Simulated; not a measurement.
# Single-point calculation of TiAl2

The run: single-point calculation of TiAl2 (Cmmm, 12 atoms in the cell). Method and program: DFT, PBEsol, plane waves, PAW, no spin polarisation.

The structure derives from an entry of the Crystallography Open Database. Figures and captions count atoms from 1; the log counts them from 0 in places.

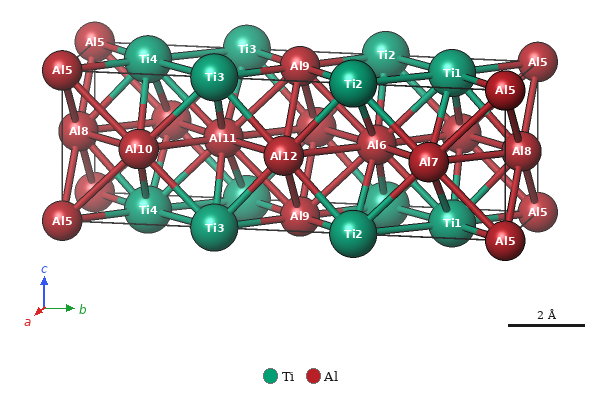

**Figure 1.** The structure as given in the input (ball-and-stick view of the cell of the calculation, seen slightly off an axis; atoms are numbered from 1 in the order of the input).

Input file
```yaml
crystal:
  lattice:
    - [3.8785405834, 0.0, 0.0]
    - [0.0, 12.002483587, 0.0]
    - [0.0, 0.0, 4.0518734773]
  atoms:
    - { symbol: Ti, position: [0.5, 0.8432137529, 0.0] }
    - { symbol: Ti, position: [0.0, 0.6567862471, 0.0] }
    - { symbol: Ti, position: [0.0, 0.3432137529, 0.0] }
    - { symbol: Ti, position: [0.5, 0.1567862471, 0.0] }
    - { symbol: Al, position: [0.0, 0.0, 0.0] }
    - { symbol: Al, position: [0.5, 0.6727037898, 0.5] }
    - { symbol: Al, position: [0.0, 0.8272962102, 0.5] }
    - { symbol: Al, position: [0.5, 0.0, 0.5] }
    - { symbol: Al, position: [0.5, 0.5, 0.0] }
    - { symbol: Al, position: [0.0, 0.1727037898, 0.5] }
    - { symbol: Al, position: [0.5, 0.3272962102, 0.5] }
    - { symbol: Al, position: [0.0, 0.5, 0.5] }
basis:
  ecutwfc: 420
kpoints:
  mp_grid: { grid: [10, 4, 10] }
hamiltonian:
  xc: pbesol
scf:
  occupations: { method: gaussian, width: 0.1 }
  mixing: { algorithm: broyden, beta: 0.1, ndim: 4 }
output:
  forces: true
  eigenvalues: true
  stress: true
```

Command:
```bash
dft run input.yaml --threads 1 --pin off --max-ram 2560MiB --backend cpu --events-out ev --progress --plain --runs-dir out
```

What the program printed
```
Engine: dft, x86_64-unknown-linux-gnu
Pseudopotentials: kind: paw
Pseudopotential: Ti, paw, valence charge 12, recommended cutoff 420 eV (normal), Ti.paw
Pseudopotential: Al, paw, valence charge 3, recommended cutoff 420 eV (normal), Al.paw
Functional definition: PBEsol
  exchange = pbesol_x
  correlation = pbesol_c
Crystal: 12 atoms, lattice volume = 188.623 Å³
Basis set: ecut = 420 eV, 3685 PW (Γ), exchange–correlation on 54×162×60 points (8 copies of the dense FFT grid, shifted against one another)
Bands: 48, of which v1, the nominal top of the filled ones, is band 36 counted from 1 (35 counted from 0)
Symmetry: 16 space group operations
Space group: Cmmm (ITA 65), of the structure as read, at distance tolerance 5.7e-5 Å
k-points: 108 of 400
Non-local potential: Ti, projectors of the file, l = 0: 3, l = 1: 2, l = 2: 3, l = 3: 1
Non-local potential: Al, projectors of the file, l = 0: 2, l = 1: 2, l = 2: 1
PAW form: soft (Blöchl's): semilocal exchange-correlation on the pseudo side does not see the compensation charge
PAW frozen core: Ti, regenerated for the run's functional, and the local potential with it (the file was generated under x = pbe(κ = 0.804, μ = 0.2195149727645171), c = pbe(β = 0.06672455060314922))
PAW frozen core: Al, regenerated for the run's functional, and the local potential with it (the file was generated under x = pbe(κ = 0.804, μ = 0.2195149727645171), c = pbe(β = 0.06672455060314922))
PAW one-centre angular grid: Ti, 590 points (default); XC on 64 Gauss nodes
PAW one-centre angular grid: Al, 110 points (default); XC on 64 Gauss nodes
Initial density: superposition of atomic densities (neutral atoms: chi_scale 0, normalization atom), corrected by the library's trained network
Initial wavefunctions: pseudopotential atomic-orbital guess
Functional: x = pbesol(κ = 0.804, μ = 0.12345679012345678), c = pbesol(β = 0.046)
SCF iter   1: F=—  HF=-14097.169371 eV  |F-HF|=—  |Δ(HF+E_count)|=         —  Δρ=3.84e-3  dr2=2.37e-2  ethr=1.77e-3  ⟨swp⟩=7.0  Hψ=23599  notcnv=0
preconditioner: auto → Kerker (q_TF=auto, 2.324 Å⁻¹)  [metal: Δε(μ)=0.020 eV  Ē_g=4.782 eV  σ=0.100 eV  W_gap=0.11  n_scr=48 (ndim 4)  ℏωp=17.1 eV  f_vac=0.000  D(μ)=5.06/eV (n_scr^D=28)]
SCF iter   2: F=—  HF=-14097.168710 eV  |F-HF|=—  |Δ(HF+E_count)|=   6.61e-4  Δρ=3.49e-3  dr2=1.89e-2  ethr=3.29e-5  ⟨swp⟩=1.3  Hψ=6099  notcnv=0  κ⁻¹=1.0e0(r=1)
SCF iter   3: F=—  HF=-14097.164328 eV  |F-HF|=—  |Δ(HF+E_count)|=   4.38e-3  Δρ=1.32e-3  dr2=7.61e-3  ethr=2.63e-5  ⟨swp⟩=2.7  Hψ=9164  notcnv=0  κ⁻¹=2.5e-2(r=2)
SCF iter   4: F=—  HF=-14097.164326 eV  |F-HF|=—  |Δ(HF+E_count)|=   1.71e-6  Δρ=1.44e-3  dr2=7.32e-3  ethr=1.06e-5  ⟨swp⟩=1.1  Hψ=4764  notcnv=0  κ⁻¹=6.4e-4(r=3)
SCF iter   5: F=—  HF=-14097.163127 eV  |F-HF|=—  |Δ(HF+E_count)|=   1.20e-3  Δρ=4.02e-4  dr2=1.27e-4  ethr=1.02e-5  ⟨swp⟩=2.0  Hψ=6169  notcnv=0  κ⁻¹=5.7e-6(r=4)
SCF iter   6: F=—  HF=-14097.163104 eV  |F-HF|=—  |Δ(HF+E_count)|=   2.31e-5  Δρ=3.39e-4  dr2=1.02e-4  ethr=1.76e-7  ⟨swp⟩=1.8  Hψ=5365  notcnv=0  κ⁻¹=5.0e-6(r=4)
SCF iter   7: F=—  HF=-14097.163066 eV  |F-HF|=—  |Δ(HF+E_count)|=   3.79e-5  Δρ=6.72e-5  dr2=6.09e-6  ethr=1.41e-7  ⟨swp⟩=2.0  Hψ=8547  notcnv=0  κ⁻¹=2.3e-6(r=4)
SCF iter   8: F=—  HF=-14097.163065 eV  |F-HF|=—  |Δ(HF+E_count)|=   1.09e-6  Δρ=5.38e-5  dr2=2.85e-6  ethr=8.46e-9  ⟨swp⟩=2.0  Hψ=6392  notcnv=0  defer=177  κ⁻¹=2.9e-5(r=4)
SCF iter   9: F=—  HF=-14097.163064 eV  |F-HF|=—  |Δ(HF+E_count)|=   2.36e-7  Δρ=1.32e-5  dr2=1.59e-7  ethr=3.96e-9  ⟨swp⟩=2.0  Hψ=7780  notcnv=0  defer=177  κ⁻¹=6.2e-5(r=4)
SCF iter  10: F=—  HF=-14097.163064 eV  |F-HF|=—  |Δ(HF+E_count)|=   2.18e-8  Δρ=1.14e-5  dr2=1.09e-7  ethr=1.39e-10  ⟨swp⟩=8.9  Hψ=17818  notcnv=0  κ⁻¹=6.1e-5(r=4)
SCF iter  11: F=-14097.163064 eV  HF=-14097.163064 eV  |F-HF|=3.76e-8  |Δ(HF+E_count)|=   2.91e-8  Δρ=8.82e-6  dr2=7.41e-8  ethr=1.39e-10  ⟨swp⟩=3.2  Hψ=13583  notcnv=0
SCF 1 converged in 11 iterations: F = -14097.163064 eV  dr2 = 7.41e-8
  greatest PAW one-centre occupation: 0.999 electrons in one spin orbital (limit 2), on the Ti atom at site 3 (counted from 0), in its partial waves of l = 0
```

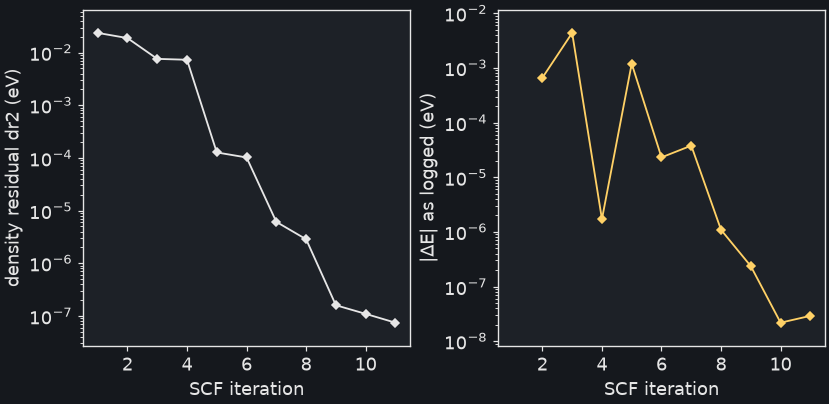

**Figure 2.** Convergence of the self-consistent field: density residual dr2 and size of the energy change against the SCF iteration. The residual falls at every step.

```
SCF converged after 11 iterations
Stability not checked: this state was not tested for a lower state beside it, because the mixer in use, unlike msr1, does not test its closes by its own steps (another_mixer; see scf.mixing.algorithm and scf.lower_state_search)
Free energy (F): -14097.163064 eV
Harris-Foulkes:  -14097.163064 eV  (|F-HF|=3.76e-8)
Internal energy: -14097.137334 eV  (E = F + TS)
E sigma→0 (E₀):  -14097.150199 eV
Entropy (-TS):   -0.025731 eV (-2.144 meV/atom)
Fermi energy:    10.361748 eV
--- Per-component energies (eV) ---
  E_band       = -630.740349
  E_kinetic    = 1282.878291
  E_local      = -4680.517219  (includes V_loc(G=0)·N_el)
  E_nonlocal   = 124.837166
  E_hartree    = 2041.477722
  E_xc         = -706.905364
  E_vxc        = -725.602836  (∫ρ·V_xc dr)
  E_paw        = -7731.478040  (= ΣΔE_a)
  E_vpaw       = -715.286400  (= ΣTr[D̂ρ^β])
  E_aug_tail   = 0.000437  (compensation charges beyond the density's cutoff)
  E_ewald      = -4428.140975
  E_core_change = 0.710649  (= ΣΔE_core)
  E_smearing   = -0.025731  (= −TS)
  E_closure    = -0.000000  (closes the sum)
  Σ components = -14097.163064   (vs F -14097.163064, Δ=0.00e0)
--- Forces (eV/Å), atoms counted from 1 ---
  atom   1  Ti     0.00000000    -0.00006816     0.00000000
  atom   2  Ti     0.00000000     0.00006816     0.00000000
  atom   3  Ti     0.00000000    -0.00006816     0.00000000
  atom   4  Ti     0.00000000     0.00006816     0.00000000
  atom   5  Al     0.00000000     0.00000000     0.00000000
  atom   6  Al     0.00000000    -0.00005119     0.00000000
  atom   7  Al     0.00000000     0.00005119     0.00000000
  atom   8  Al     0.00000000    -0.00000000     0.00000000
  atom   9  Al     0.00000000     0.00000000     0.00000000
  atom  10  Al    -0.00000000    -0.00005119     0.00000000
  atom  11  Al    -0.00000000     0.00005119     0.00000000
  atom  12  Al     0.00000000    -0.00000000     0.00000000
  max |Σ_I F_I| component: 3.04e-18 eV/Å
--- Stress (GPa, compression-positive) ---
       -0.002626       0.000000       0.000000
        0.000000       0.005916       0.000000
        0.000000       0.000000      -3.189199
  P = ⅓ Tr σ = -1.0620 GPa (-10.620 kbar)
--- Band table (eV; the first three rows and the last of 108) ---
  k-point 0: bands = ["-46.0788", "-46.0779", "-46.0456", "-46.0447", "-22.5565", "-22.5551", "-22.5207", "-22.5193", "-22.5062", "-22.4886", "-22.4822", "-22.4809", "-22.3716", "-22.3703", "-22.3471", "-22.3290", "0.2806", "0.9639", "1.8590", "4.3270", "4.4290", "7.5201", "8.0515", "8.1925", "8.2100", "8.3196", "8.3308", "8.6513", "8.7113", "8.8800", "9.1443", "9.4760", "9.5148", "9.8858", "9.9061", "9.9445", "10.5657", "10.7070", "10.8441", "11.2659", "11.3663", "11.4435", "11.4528", "11.5565", "11.6591", "11.8430", "12.2340", "13.1523"]
  k-point 1: bands = ["-46.0788", "-46.0779", "-46.0455", "-46.0446", "-22.5581", "-22.5567", "-22.5221", "-22.5206", "-22.5060", "-22.4885", "-22.4820", "-22.4808", "-22.3715", "-22.3702", "-22.3470", "-22.3289", "0.3734", "1.0495", "1.9470", "4.3686", "4.5150", "7.1230", "7.2542", "7.5835", "8.0183", "8.6251", "8.7282", "8.7501", "8.8951", "8.9248", "9.0259", "9.5236", "9.6706", "9.7450", "9.7767", "10.1788", "10.4682", "10.7408", "10.8894", "11.2614", "11.3100", "11.4220", "11.4923", "11.7470", "11.8395", "11.9419", "12.2631", "13.3447"]
  k-point 2: bands = ["-46.0786", "-46.0777", "-46.0454", "-46.0445", "-22.5624", "-22.5608", "-22.5256", "-22.5240", "-22.5055", "-22.4881", "-22.4818", "-22.4805", "-22.3713", "-22.3700", "-22.3466", "-22.3286", "0.6480", "1.3038", "2.2026", "4.4700", "4.7677", "5.9806", "6.1740", "7.3397", "7.7431", "8.4535", "8.6102", "8.7315", "8.7521", "9.0548", "9.4154", "9.4711", "9.4728", "9.7719", "10.1811", "10.3581", "10.6086", "10.6489", "11.0028", "11.0087", "11.4395", "11.4557", "11.5746", "11.9482", "11.9847", "12.3531", "12.5552", "13.1411"]
  k-point 107: bands = ["-46.0606", "-46.0606", "-46.0598", "-46.0598", "-22.5514", "-22.5514", "-22.5493", "-22.5493", "-22.5186", "-22.5186", "-22.5135", "-22.5135", "-22.3496", "-22.3496", "-22.3407", "-22.3407", "3.9890", "3.9890", "4.6879", "4.6879", "5.1008", "5.1008", "5.4947", "5.4947", "6.1522", "6.1522", "6.7201", "6.7201", "7.9507", "7.9507", "8.6163", "8.6163", "8.8854", "8.8854", "9.2734", "9.2734", "9.8057", "9.8057", "11.4841", "11.4841", "11.5314", "11.5314", "11.7528", "11.7528", "11.9888", "11.9888", "11.9968", "11.9968"]
```

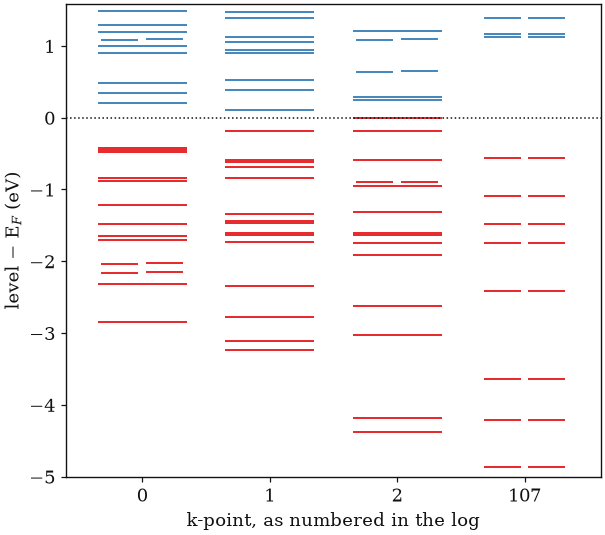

**Figure 3.** Kohn–Sham levels near the Fermi level (dotted) at the few k-points that the log prints; levels within 0.02 eV of each other stand side by side. The system is metallic on the full mesh.

Key numbers

- outcome: converged
- space group (tolerance 0.01 Å): Cmmm (65)
- electrons treated: 72
- free energy: −14097.1631 eV
- Fermi energy: 10.362 eV
- gap on the k-point mesh: none (metallic)
- pressure: −1.06 GPa
- largest force (length of the vector): under 0.001 eV/Å
- hardware: 1 thread of AMD EPYC (Zen 3), 189 GiB of memory available, shared host
- wall time: 2.4 min
- peak memory: 0.87 GiB

Settings chosen away from the usual ones: scf.mixing.algorithm set to broyden; scf.mixing.beta set to 0.1; scf.mixing.ndim set to 4.
